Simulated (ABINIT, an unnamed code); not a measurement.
**MgTe (Fm-3m): changed settings of a GW run in ABINIT**

A base run on MgTe (Fm-3m), then changed inputs.

Program: ABINIT 10.8.3. Level of theory: LDA and many-body steps on it, plane waves. Results are calculated unless marked as measured.

### Step 1. The starting structure

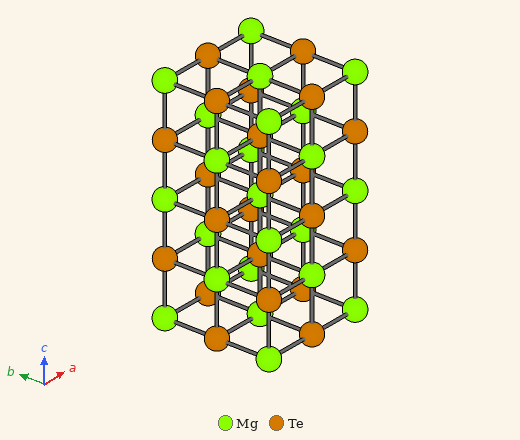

The starting structure, seen from a free direction (magnesium green, tellurium orange). 1×1×2 cells are drawn. This picture shows the conventional cell, with its axes. Some periodic images of atoms are drawn too.

The cell and positions are those that the Materials Project relaxed with its own functionals (PBE, PBE+U or r2SCAN), kept fixed. This is not the form that MgTe usually takes at ambient conditions. Spin-orbit coupling is left out unless a step names it.

### Step 2. Screening, 4×4×4 mesh, 76 bands, screening to 141.5 eV

This step: ABINIT 10.8.3; RPA screening on LDA, plane waves, norm-conserving pseudopotentials.

The RPA dielectric matrix is built and inverted for each q.

run.abi reads:

```
acell 3*1.0 Angstrom
rprim 
  -0.000000000000 2.972395220000 2.972395220000
  2.972395220000 -0.000000000000 2.972395220000
  2.972395220000 2.972395220000 -0.000000000000
ntypat 2
znucl 12 52
natom 2
typat 1 2
xred 
  0.000000000000 0.000000000000 0.000000000000
  0.500000000000 0.500000000000 0.500000000000
pp_dirpath "pseudos"
pseudos "Mg.upf, Te.upf"
ecut 38
ngkpt 4 4 4
nshiftk 1
shiftk 0 0 0
kptopt 1
chksymbreak 0
istwfk *1
occopt 1
irdwfk 1
optdriver 3
nband 76
ecuteps 5.2
inclvkb 2
awtr 1
symchi 1
indata_prefix "in"
outdata_prefix "out"
tmpdata_prefix "tmp"
```

On the command line:

```sh
> OMP_NUM_THREADS=1 mpirun -n 4 abinit run.abi > log
```

The log of the run:

```text
.Version 10.8.3 of ABINIT. v10.8.2 released Aug 2026.

 Symmetries : space group Fm -3 m (#225); Bravais cF (face-center cubic)
[... echo of the input left out ...]
== DATASET  1 ==================================================================
-   mpi_nproc: 4, omp_nthreads: 1 (-1 if OMP is not activated)

--- !DatasetInfo
iteration_state: {dtset: 1, }
dimensions: {natom: 2, nkpt: 8, mband: 76, nsppol: 1, nspinor: 1, nspden: 1, mpw: 3996, }
cutoff_energies: {ecut:  38.0, pawecutdg:  -1.0, }
electrons: {nelect:   2.60000000E+01, charge:   0.00000000E+00, occopt:   1.00000000E+00, tsmear:   1.00000000E-02, }

 SCREENING: Calculation of the susceptibility and dielectric matrices

 Based on a program developped by R.W. Godby, V. Olevano, G. Onida, and L. Reining.
 Incorporated in ABINIT by V. Olevano, G.-M. Rignanese, and M. Torrent.
.Using double precision arithmetic ; gwpc =  8

[... cell and pseudopotentials left out ...]
--------------------------------------------------------------------------------

 ==== K-mesh for the wavefunctions ====
 Number of points in the irreducible wedge :     8
[... list of points left out ...]
 Together with 48 symmetry operations and time-reversal symmetry
 yields    64 points in the full Brillouin Zone.

 ==== Q-mesh for the screening function ====
 Number of points in the irreducible wedge :     8
[... list of points left out ...]
 Together with 48 symmetry operations and time-reversal symmetry
 yields    64 points in the full Brillouin Zone.

 setmesh: FFT mesh size selected  =    30x   30x   30
          total number of points  =        27000

 vcoul_init : cutoff-mode = AUXILIARY_FUNCTION
 q-points for optical limit:   1
     1)      0.000010    0.000020    0.000030

- screening: taking advantage of time-reversal symmetry
- Maximum band index for partially occupied states nbvw = 13
- Remaining bands to be divided among processors   nbcw = 63
- Number of bands treated by each node ~15

 Number of electrons calculated from density =   26.0000; Expected =   26.0000
 average of density, n =  0.073355
 r_s =    1.4819
 omega_plasma =   26.1258 [eV]

 calculating chi0 at frequencies [eV] :
  1    0.000000E+00    0.000000E+00
  2    0.000000E+00    2.612577E+01

--------------------------------------------------------------------------------
  q-point number  1        q = ( 0.000000, 0.000000, 0.000000) [r.l.u.]
--------------------------------------------------------------------------------
[... chi0 elements left out ...]
 For q-point:  0.000010 0.000020 0.000030
  dielectric constant =  13.7842
  dielectric constant without local fields =  15.7435

  Average fulfillment of the sum rule on Im[epsilon] for q-point    1 :     55.03  [%]
[... wings left out ...]
  q-point number  2        q = ( 0.250000, 0.000000, 0.000000) [r.l.u.]
--------------------------------------------------------------------------------
[... chi0 elements left out ...]
  Average fulfillment of the sum rule on Im[epsilon] for q-point    2 :     69.98  [%]

 [... 6 further q-points ...]
```

Elapsed: 19 s, on 4 MPI ranks of Intel Xeon Platinum 8488C (Sapphire Rapids), shared host; peak memory 0.84 GiB; 74 s of CPU time.

This step gave:

```
ε∞ with local fields, on this mesh, along the program's q direction : 13.78
the same without local fields                                       : 15.74
plasma frequency                                                    : 26.13 eV
plane waves in the screening matrix                                 : 181
```

Local fields lower ε∞ by 12 %. On a Γ-centred mesh this coarse the value itself is usually too large, while a short band sum pulls it down.

### Step 3. Base

The self-energy is evaluated for the states that the input lists, and the levels follow from it, in one-shot runs by the linearised quasiparticle equation.

This step: G0W0 on LDA, plane waves, norm-conserving pseudopotentials.

Edit run.abi of step 2 so:

```diff
@@ -23,8 +23,17 @@
 irdwfk 1
-optdriver 3
+optdriver 4
 nband 76
+gwcalctyp 0
+ecutsigx 38
+symsigma 1
+nkptgw 2
+kptgw 
+  0.0000000000 0.0000000000 0.0000000000
+  0.5000000000 0.5000000000 0.0000000000
+bdgw 
+  11 17
+  12 15
 ecuteps 5.2
-inclvkb 2
-awtr 1
-symchi 1
+irdscr 1
+ppmodel 1
 indata_prefix "in"
```

The log of the run:

```text
.Version 10.8.3 of ABINIT. v10.8.2 released Aug 2026.

 Symmetries : space group Fm -3 m (#225); Bravais cF (face-center cubic)
[... echo of the input left out ...]
== DATASET  1 ==================================================================
-   mpi_nproc: 4, omp_nthreads: 1 (-1 if OMP is not activated)

--- !DatasetInfo
iteration_state: {dtset: 1, }
dimensions: {natom: 2, nkpt: 8, mband: 76, nsppol: 1, nspinor: 1, nspden: 1, mpw: 3996, }
cutoff_energies: {ecut:  38.0, pawecutdg:  -1.0, }
electrons: {nelect:   2.60000000E+01, charge:   0.00000000E+00, occopt:   1.00000000E+00, tsmear:   1.00000000E-02, }

 SIGMA: Calculation of the GW corrections

 Based on a program developped by R.W. Godby, V. Olevano, G. Onida, and L. Reining.
 Incorporated in ABINIT by V. Olevano, G.-M. Rignanese, and M. Torrent.
.Using double precision arithmetic ; gwpc =  8

[... cell and pseudopotentials left out ...]
--------------------------------------------------------------------------------

 ==== K-mesh for the wavefunctions ====
 Number of points in the irreducible wedge :     8
[... list of points left out ...]
 Together with 48 symmetry operations and time-reversal symmetry
 yields    64 points in the full Brillouin Zone.

 ==== Q-mesh for screening function ====
 Number of points in the irreducible wedge :     8
[... list of points left out ...]
 Together with 48 symmetry operations and time-reversal symmetry
 yields    64 points in the full Brillouin Zone.

 vcoul_init : cutoff-mode = AUXILIARY_FUNCTION
 q-points for optical limit:   1
     1)      0.000010    0.000020    0.000030
 setmesh: FFT mesh size selected  =    45x   45x   45
          total number of points  =        91125

 Number of electrons calculated from density =   26.0000; Expected =   26.0000
 average of density, n =  0.073355
 r_s =    1.4819
 omega_plasma =   26.1258 [eV]

 === KS Band Gaps ===
  >>>> For spin  1
   Minimum direct gap =   1.9950 [eV], located at k-point      :   0.0000  0.0000  0.0000
   Fundamental gap    =   0.3532 [eV], Top of valence bands at :   0.0000  0.0000  0.0000
                                       Bottom of conduction at :   0.5000  0.5000  0.0000
 SIGMA fundamental parameters:
 PLASMON POLE MODEL  1
 number of plane-waves for SigmaX                 3839
 number of plane-waves for SigmaC and W            181
 number of plane-waves for wavefunctions          3839
 number of bands                                    76
 number of independent spin polarizations            1
 number of spinorial components                      1
 number of k-points in IBZ                           8
 number of q-points in IBZ                           8
 number of symmetry operations                      48
 number of k-points in BZ                           64
 number of q-points in BZ                           64
 number of frequencies for dSigma/dE                 9
 frequency step for dSigma/dE [eV]                0.25
 number of omega for Sigma on real axis              0
 max omega for Sigma on real axis  [eV]           0.00
 zcut for avoiding poles [eV]                     0.10

 EPSILON^-1 parameters (SCR file):
 dimension of the eps^-1 matrix on file            181
 dimension of the eps^-1 matrix used               181
 number of plane-waves for wavefunctions          3839
 number of bands                                    76
 number of q-points in IBZ                           8
 number of frequencies                               2
 number of real frequencies                          1
 number of imag frequencies                          1

 matrix elements of self-energy operator (all in [eV])

 Perturbative Calculation

--- !SelfEnergy_ee
iteration_state: {dtset: 1, }
kpoint     : [   0.000,    0.000,    0.000, ]
spin       : 1
KS_gap     :    1.995
QP_gap     :    3.387
Delta_QP_KS:    1.392
data: !SigmaeeData |
     Band     E0 <VxcDFT>   SigX SigC(E0)      Z dSigC/dE  Sig(E)    E-E0       E
       11   4.107 -12.396 -15.095   1.641   0.791  -0.265 -13.232  -0.836   3.271
       12   4.107 -12.396 -15.095   1.641   0.791  -0.265 -13.232  -0.836   3.271
       13   4.107 -12.396 -15.095   1.641   0.791  -0.265 -13.232  -0.836   3.271
       14   6.102 -11.658  -7.337  -3.628   0.803  -0.246 -11.102   0.557   6.658
       15  10.177  -8.840  -3.933  -4.227   0.799  -0.252  -8.297   0.543  10.721
       16  10.177  -8.840  -3.933  -4.227   0.799  -0.252  -8.297   0.543  10.721
       17  10.177  -8.840  -3.933  -4.227   0.799  -0.252  -8.297   0.543  10.721

--- !SelfEnergy_ee
iteration_state: {dtset: 1, }
kpoint     : [   0.500,    0.500,    0.000, ]
spin       : 1
KS_gap     :    2.160
QP_gap     :    3.521
Delta_QP_KS:    1.361
data: !SigmaeeData |
     Band     E0 <VxcDFT>   SigX SigC(E0)      Z dSigC/dE  Sig(E)    E-E0       E
       12   2.300 -11.354 -14.423   1.988   0.781  -0.281 -12.198  -0.844   1.456
       13   2.300 -11.354 -14.423   1.988   0.781  -0.281 -12.198  -0.844   1.456
       14   4.460 -10.109  -6.236  -3.227   0.801  -0.249  -9.592   0.517   4.977
       15   7.221  -8.214  -3.962  -3.771   0.808  -0.238  -7.826   0.388   7.610

== END DATASET(S) ==============================================================
================================================================================

 -outvars: echo values of variables after computation  --------
           etotal      0.0000000000E+00
            nband          76
             nkpt           8
          spgroup         225
 [... the other variables as echoed above ...]

 Calculation completed.
```

Run time: 6.7 s. Hardware: 4 MPI ranks; peak memory 0.83 GiB; 25 s of CPU time.

This step gave:

| Item | Value |
| --- | --- |
| G0W0 gap on the points computed | 1.706 eV |
| starting gap on the mesh | 0.3532 eV |
| k of the valence top | 0, 0, 0 |
| k of the conduction bottom | 0.5, 0.5, 0 |
| Z at the valence top | 0.791 |
| Z at the conduction bottom | 0.801 |
| least direct G0W0 gap on the computed points | 3.387 eV |

The gap on the mesh goes from 0.35 eV to 1.71 eV, a correction of +1.35 eV.

### Step 4. Scissors in G

Edit run.abi of step 3 so:

```diff
@@ -38,2 +38,3 @@
 ppmodel 1
+mbpt_sciss 0.5 eV
 indata_prefix "in"
```

The log of the run:

```text
.Version 10.8.3 of ABINIT. v10.8.2 released Aug 2026.

 Symmetries : space group Fm -3 m (#225); Bravais cF (face-center cubic)
[... echo of the input left out ...]
== DATASET  1 ==================================================================
-   mpi_nproc: 4, omp_nthreads: 1 (-1 if OMP is not activated)

--- !DatasetInfo
iteration_state: {dtset: 1, }
dimensions: {natom: 2, nkpt: 8, mband: 76, nsppol: 1, nspinor: 1, nspden: 1, mpw: 3996, }
cutoff_energies: {ecut:  38.0, pawecutdg:  -1.0, }
electrons: {nelect:   2.60000000E+01, charge:   0.00000000E+00, occopt:   1.00000000E+00, tsmear:   1.00000000E-02, }

 SIGMA: Calculation of the GW corrections

 Based on a program developped by R.W. Godby, V. Olevano, G. Onida, and L. Reining.
 Incorporated in ABINIT by V. Olevano, G.-M. Rignanese, and M. Torrent.
.Using double precision arithmetic ; gwpc =  8

[... cell and pseudopotentials left out ...]
--------------------------------------------------------------------------------

 ==== K-mesh for the wavefunctions ====
 Number of points in the irreducible wedge :     8
[... list of points left out ...]
 Together with 48 symmetry operations and time-reversal symmetry
 yields    64 points in the full Brillouin Zone.

 ==== Q-mesh for screening function ====
 Number of points in the irreducible wedge :     8
[... list of points left out ...]
 Together with 48 symmetry operations and time-reversal symmetry
 yields    64 points in the full Brillouin Zone.

 vcoul_init : cutoff-mode = AUXILIARY_FUNCTION
 q-points for optical limit:   1
     1)      0.000010    0.000020    0.000030
 setmesh: FFT mesh size selected  =    45x   45x   45
          total number of points  =        91125

 Number of electrons calculated from density =   26.0000; Expected =   26.0000
[...]
max omega for Sigma on real axis  [eV]           0.00
 zcut for avoiding poles [eV]                     0.10
 scissor energy [eV]                              0.50

 EPSILON^-1 parameters (SCR file):
 dimension of the eps^-1 matrix on file            181
 dimension of the eps^-1 matrix used               181
 number of plane-waves for wavefunctions          3839
 number of bands                                    76
 number of q-points in IBZ                           8
 number of frequencies                               2
 number of real frequencies                          1
 number of imag frequencies                          1

 matrix elements of self-energy operator (all in [eV])

 Perturbative Calculation

--- !SelfEnergy_ee
iteration_state: {dtset: 1, }
kpoint     : [   0.000,    0.000,    0.000, ]
spin       : 1
KS_gap     :    1.995
QP_gap     :    3.446
Delta_QP_KS:    1.451
data: !SigmaeeData |
     Band     E0 <VxcDFT>   SigX SigC(E0)      Z dSigC/dE  Sig(E)    E-E0       E
       11   4.107 -12.396 -15.095   1.674   0.792  -0.263 -13.207  -0.811   3.296
       12   4.107 -12.396 -15.095   1.674   0.792  -0.263 -13.207  -0.811   3.296
       13   4.107 -12.396 -15.095   1.674   0.792  -0.263 -13.207  -0.811   3.296
[...]
--- !SelfEnergy_ee
iteration_state: {dtset: 1, }
kpoint     : [   0.500,    0.500,    0.000, ]
spin       : 1
KS_gap     :    2.160
QP_gap     :    3.578
Delta_QP_KS:    1.418
data: !SigmaeeData |
     Band     E0 <VxcDFT>   SigX SigC(E0)      Z dSigC/dE  Sig(E)    E-E0       E
[...]
14   4.460 -10.109  -6.236  -3.252   0.802  -0.247  -9.512   0.597   5.057
       15   7.221  -8.214  -3.962  -3.786   0.808  -0.237  -7.741   0.473   7.695

== END DATASET(S) ==============================================================
================================================================================

 -outvars: echo values of variables after computation  --------
           etotal      0.0000000000E+00
            nband          76
             nkpt           8
          spgroup         225
 [... the other variables as echoed above ...]

 Calculation completed.
```

It took 6.7 s on 4 MPI ranks; peak memory 0.85 GiB.

Numbers from this step:

```yaml
g0w0_gap_on_the_points_computed: 1.761 eV
starting_gap_on_the_mesh: 0.3532 eV
k_of_the_valence_top: 0, 0, 0
k_of_the_conduction_bottom: 0.5, 0.5, 0
z_at_the_valence_top: 0.792
z_at_the_conduction_bottom: 0.802
least_direct_g0w0_gap_on_the_computed_points: 3.446 eV
```

(Part 1 of 2 ends here.)

[Paths, hosts, dates, memory and timing lines, banners, echoed tables and standing remarks are left out of the program output.]

[Logs are printed without paths, hosts, clocks, repeated set-up lines and the standing remarks that a program may print on its own settings, such as how far it seeks lower states.]

[Runs of the session that timed out or met a known fault of the program may be left out.]

[Hosts, paths, dates, database ids (printed as entryN), source tags and the programs' standing remarks are cut or masked in the printed files.]

[G0W0 gaps are taken among the corrected bands and points alone; a level outside them can change the order at an edge.]

[Where the unnamed code stands beside ABINIT at settings called matched, ABINIT's density can come from a denser mesh and the files from another edition; pairs whose starting gaps differed by over 0.03 eV were left out, so agreement reads better than it is.]
